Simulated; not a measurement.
**BClFH4NSi: single points with varied inputs**

Aim: run BClFH4NSi under a spread of inputs, and see what each costs and gives.

Computed with an electronic-structure code, Gaussian basis. Level: the settings change from run to run.

## Step 1: The molecule

An earlier PBE0-D4 in a triple-zeta def2 set relaxation fixed the geometry.

SMILES `N[SiH](Cl)BF`, 9 atoms, charge 0, spin multiplicity 1.

Atoms are counted from 1 here; the program's logs count them from 0.

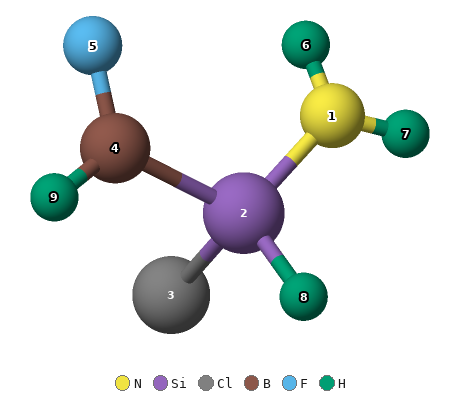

The structure; nitrogen yellow, silicon purple, chlorine grey, boron brown, fluorine blue, hydrogen teal; atoms are numbered from 1 in the order of the file.

## Step 2: r2SCANh/cc-pVTZ-DK

Set apart from the defaults: atoms shaken by 0.08 Å, D4 dispersion.

Input file in.yaml:

```yaml
crystal:
  periodic: [false, false, false]
  atoms:
    - {symbol: N, position_ang: [0.948478, 0.989795, 0.711263]}
    - {symbol: Si, position_ang: [0.455380, -0.388377, 0.117233]}
    - {symbol: Cl, position_ang: [1.357597, -0.936443, -1.829777]}
    - {symbol: B, position_ang: [-1.627719, -0.488085, -0.322226]}
    - {symbol: F, position_ang: [-2.110519, 0.913740, -0.490916]}
    - {symbol: H, position_ang: [0.662239, 1.870958, 0.498041]}
    - {symbol: H, position_ang: [1.847229, 1.120716, 1.246943]}
    - {symbol: H, position_ang: [0.925977, -1.685030, 1.030330]}
    - {symbol: H, position_ang: [-2.239906, -1.489284, -0.639607]}
basis:
  gaussian: {orbitals: cc-pVTZ-DK}
hamiltonian: {xc: {name: r2SCANh}, dispersion: d4}
```

Command:

```
> dft run in.yaml --threads 4 --pin off --events-out ev --progress --plain --max-ram 10444MiB
```

What it wrote:

```text
Functional definition: r2SCANh
  name "r2SCANh"
  cite "Bursch, Neugebauer, Ehlert & Grimme, J. Chem. Phys. 156, 134105 (2022) doi:10.1063/5.0086040"
  cite "Furness, Kaplan, Ning, Perdew & Sun, J. Phys. Chem. Lett. 11, 8208 (2020) doi:10.1021/acs.jpclett.0c02405"
  cite "Furness, Kaplan, Ning, Perdew & Sun, J. Phys. Chem. Lett. 11, 9248 (2020) doi:10.1021/acs.jpclett.0c03077"
  parent r2scan
  parameter a = 0.1
  parameter k0 = 0.174
  parameter k1 = 0.065
  parameter a1 = 4.9479
  exchange = (1 - a)*r2scan_x(k0 = k0, k1 = k1, a1 = a1) + a*exact_x
  correlation = r2scan_c
1324 factors; their error is unknown
mean field evaluation 1: about -25400.1871 eV, gradient 6.5e1 eV
mean field evaluation 2: about -25383.1122 eV, gradient 1.0e2 eV
mean field evaluation 4: about -25407.2458 eV, gradient 5.7e0 eV
mean field evaluation 8: about -25407.3140 eV, gradient 2.4e-1 eV
mean field evaluation 16: about -25407.3198 eV, gradient 1.8e-4 eV
mean field -25407.31975864 eV, -933.7017794303 hartree, gradient 4.9e-5 eV, S^2 0.000000; 0 other end points of the search recorded, 0 dependent functions left out
reference -25407.31976987 eV, -933.7017798428 hartree; 28, 28 occupied and 186, 186 virtual orbitals, 1324 factors
Total energy: -25407.37446065 eV, -933.7037896918 hartree
Relativity: scalar
```

Run time: 12 s. Hardware: 4 threads of AMD EPYC, shared host; peak memory 0.45 GiB.

## Step 3: wB97X-V/STO-3G

Options: atoms shaken by 0.15 Å.

Input file in.yaml:

```yaml
crystal:
  periodic: [false, false, false]
  atoms:
    - {symbol: N, position_ang: [1.020990, 1.123239, 0.843176]}
    - {symbol: Si, position_ang: [0.196131, -0.602429, -0.241396]}
    - {symbol: Cl, position_ang: [0.989199, -1.014716, -1.749999]}
    - {symbol: B, position_ang: [-1.450497, -0.250706, -0.454403]}
    - {symbol: F, position_ang: [-2.441946, 0.818364, -0.577584]}
    - {symbol: H, position_ang: [0.674401, 1.786137, 0.284105]}
    - {symbol: H, position_ang: [1.704056, 1.271258, 0.998830]}
    - {symbol: H, position_ang: [0.891207, -1.664993, 1.195183]}
    - {symbol: H, position_ang: [-2.137175, -1.435646, -0.780386]}
basis:
  gaussian: {orbitals: STO-3G}
hamiltonian: {xc: {name: wB97X-V}}
output: {forces: true}
```

Same command.

What it wrote (excerpt; [...] marks lines left out):

```text
Functional definition: wB97X-V
  name "wB97X-V"
  cite "Mardirossian & Head-Gordon, Phys. Chem. Chem. Phys. 16, 9904 (2014) doi:10.1039/C3CP54374A"
  cite "Becke, J. Chem. Phys. 107, 8554 (1997) doi:10.1063/1.475007"
  cite "Vydrov & Van Voorhis, J. Chem. Phys. 133, 244103 (2010) doi:10.1063/1.3521275"
[...]
      + integral(e_c_pw_opposite_spin*poly(b97_u_opposite, cos0, cos1)) + vv10(b, c)
454 factors; integrals over basis functions are off by at most 6.9e-5 eV
169 factors; integrals over basis functions are off by at most 2.4e-6 eV
[...]
mean field -25038.43915699 eV, -920.1456673557 hartree, gradient 1.3e-5 eV, S^2 0.000000; 0 other end points of the search recorded, 0 dependent functions left out
[...]
reference -25038.43915589 eV, -920.1456673155 hartree; 28, 28 occupied and 9, 9 virtual orbitals, 454 factors
Total energy: -25038.43915589 eV, -920.1456673155 hartree
Atom 0 at     1.020990     1.123239     0.843176 Å, force   -44.732560   -17.323551    -9.849338 eV/Å
Atom 1 at     0.196131    -0.602429    -0.241396 Å, force     6.548060     4.729167    22.228144 eV/Å
Atom 2 at     0.989199    -1.014716    -1.749999 Å, force     7.070542    -3.685627   -13.407212 eV/Å
Atom 3 at    -1.450497    -0.250706    -0.454403 Å, force   -15.267677     0.842321    -3.013225 eV/Å
Atom 4 at    -2.441946     0.818364    -0.577584 Å, force     4.774981    -3.742039     0.862798 eV/Å
Atom 5 at     0.674401     1.786137     0.284105 Å, force    -2.524805     5.426171    -3.566994 eV/Å
Atom 6 at     1.704056     1.271258     0.998830 Å, force    44.640734     8.189666     9.867856 eV/Å
Atom 7 at     0.891207    -1.664993     1.195183 Å, force    -2.460550     2.203074    -4.118106 eV/Å
Atom 8 at    -2.137175    -1.435646    -0.780386 Å, force     1.951275     3.360817     0.996077 eV/Å
Dipole moment:    -0.179917    -0.037948    -0.170239 e Å
```

Wall time 5.5 s (4 threads of AMD EPYC, shared host).

Largest force 48.971 eV/Å, dipole 1.20 D.

## Step 4: revPBE/cc-pVTZ

This run has a point charge of -1.00 e beside it, D3(BJ) with three-body dispersion, the search for lower states set to full.

Input file in.yaml:

```yaml
crystal:
  periodic: [false, false, false]
  atoms:
    - {symbol: N, position_ang: [0.955409, 0.985322, 0.741103]}
    - {symbol: Si, position_ang: [0.439671, -0.475506, 0.036028]}
    - {symbol: Cl, position_ang: [1.242885, -0.891560, -1.848326]}
    - {symbol: B, position_ang: [-1.549939, -0.414584, -0.357558]}
    - {symbol: F, position_ang: [-2.139591, 0.764049, -0.478820]}
    - {symbol: H, position_ang: [0.592001, 1.865300, 0.411116]}
    - {symbol: H, position_ang: [1.882625, 1.088713, 1.120887]}
    - {symbol: H, position_ang: [0.904665, -1.586744, 0.898794]}
    - {symbol: H, position_ang: [-2.239225, -1.381489, -0.540225]}
basis:
  gaussian: {orbitals: cc-pVTZ, point_charges: [{charge: -1.00, position_ang: [4.777, -0.134, -0.392]}]}
hamiltonian: {xc: {name: revPBE}, dispersion: d3bjatm}
scf: {lower_state_search: full}
output: {forces: true}
```

Same command.

What it wrote (excerpt; [...] marks lines left out):

```text
Functional definition: revPBE
  name "revPBE"
  cite "Zhang & Yang, Phys. Rev. Lett. 80, 890 (1998) doi:10.1103/PhysRevLett.80.890"
  cite "Perdew, Burke & Ernzerhof, Phys. Rev. Lett. 77, 3865 (1996) doi:10.1103/PhysRevLett.77.3865"
[...]
1321 factors; their error is unknown
[...]
mean field -25348.99088905 eV, -931.5582330093 hartree, gradient 2.9e-5 eV, S^2 0.000000; 0 other end points of the search recorded, 0 dependent functions left out
[...]
reference -25348.99094164 eV, -931.5582349420 hartree; 28, 28 occupied and 186, 186 virtual orbitals, 1321 factors
Total energy: -25349.47450641 eV, -931.5760056196 hartree
Atom 0 at     0.955409     0.985322     0.741103 Å, force    -0.366626     0.301637     0.490845 eV/Å
Atom 1 at     0.439671    -0.475506     0.036028 Å, force     0.260798    -0.292349    -0.077793 eV/Å
Atom 2 at     1.242885    -0.891560    -1.848326 Å, force    -0.082640    -0.108267    -0.414280 eV/Å
Atom 3 at    -1.549939    -0.414584    -0.357558 Å, force     0.669004    -0.606684     0.162327 eV/Å
Atom 4 at    -2.139591     0.764049    -0.478820 Å, force    -0.590466     0.857342    -0.146202 eV/Å
Atom 5 at     0.592001     1.865300     0.411116 Å, force    -0.053693     0.250232    -0.160560 eV/Å
Atom 6 at     1.882625     1.088713     1.120887 Å, force     0.547638    -0.078865    -0.090613 eV/Å
Atom 7 at     0.904665    -1.586744     0.898794 Å, force    -0.032565    -0.207797     0.168777 eV/Å
Atom 8 at    -2.239225    -1.381489    -0.540225 Å, force    -0.217723    -0.190156    -0.067834 eV/Å
Dipole moment:     0.447672     0.265779     0.298780 e Å
```

Run time: 6 s. Hardware: 4 threads of AMD EPYC, shared host; peak memory 0.34 GiB.

Largest force 1.051 eV/Å, dipole 2.88 D.

## Step 5: revPBE/6-31++G**

Options: atoms shaken by 0.08 Å.

Input file in.yaml:

```yaml
crystal:
  periodic: [false, false, false]
  atoms:
    - {symbol: N, position_ang: [0.922106, 0.946665, 0.927004]}
    - {symbol: Si, position_ang: [0.439650, -0.565055, 0.053486]}
    - {symbol: Cl, position_ang: [1.144296, -0.992331, -2.102844]}
    - {symbol: B, position_ang: [-1.602466, -0.508663, -0.346572]}
    - {symbol: F, position_ang: [-2.079827, 0.738941, -0.399314]}
    - {symbol: H, position_ang: [0.586373, 1.925836, 0.494416]}
    - {symbol: H, position_ang: [1.944104, 1.105492, 1.060744]}
    - {symbol: H, position_ang: [0.876757, -1.581141, 0.950433]}
    - {symbol: H, position_ang: [-2.341125, -1.439086, -0.508627]}
basis:
  gaussian: {orbitals: "6-31++G**"}
hamiltonian: {xc: {name: revPBE}}
output: {forces: true}
```

The command is unchanged.

What it wrote (excerpt; [...] marks lines left out):

```text
Functional definition: revPBE
  name "revPBE"
  cite "Zhang & Yang, Phys. Rev. Lett. 80, 890 (1998) doi:10.1103/PhysRevLett.80.890"
  cite "Perdew, Burke & Ernzerhof, Phys. Rev. Lett. 77, 3865 (1996) doi:10.1103/PhysRevLett.77.3865"
[...]
1250 factors; their error is unknown
[...]
mean field -25344.92693309 eV, -931.4088853826 hartree, gradient 2.1e-5 eV, S^2 0.000000; 0 other end points of the search recorded, 0 dependent functions left out
[...]
reference -25344.92704270 eV, -931.4088894107 hartree; 28, 28 occupied and 99, 99 virtual orbitals, 1250 factors
Total energy: -25344.92704270 eV, -931.4088894107 hartree
Atom 0 at     0.922106     0.946665     0.927004 Å, force    -0.215285     2.071624    -1.935065 eV/Å
Atom 1 at     0.439650    -0.565055     0.053486 Å, force    -0.568944     1.688321    -1.384605 eV/Å
Atom 2 at     1.144296    -0.992331    -2.102844 Å, force    -0.255546     0.285979     1.524369 eV/Å
Atom 3 at    -1.602466    -0.508663    -0.346572 Å, force     1.009862    -0.027484     0.388682 eV/Å
Atom 4 at    -2.079827     0.738941    -0.399314 Å, force    -0.549395     0.361966    -0.167242 eV/Å
Atom 5 at     0.586373     1.925836     0.494416 Å, force     0.585892    -2.714221     1.001666 eV/Å
Atom 6 at     1.944104     1.105492     1.060744 Å, force    -0.574115    -0.391902     0.105043 eV/Å
Atom 7 at     0.876757    -1.581141     0.950433 Å, force     0.729082    -1.204465     0.577529 eV/Å
Atom 8 at    -2.341125    -1.439086    -0.508627 Å, force    -0.161552    -0.069818    -0.110378 eV/Å
Dipole moment:     0.002494     0.191060     0.399350 e Å
```

Run time: 4.2 s. Hardware: 4 threads of AMD EPYC, shared host.

Largest force 2.952 eV/Å, dipole 2.13 D.

(Part 1 of 2 ends here.)
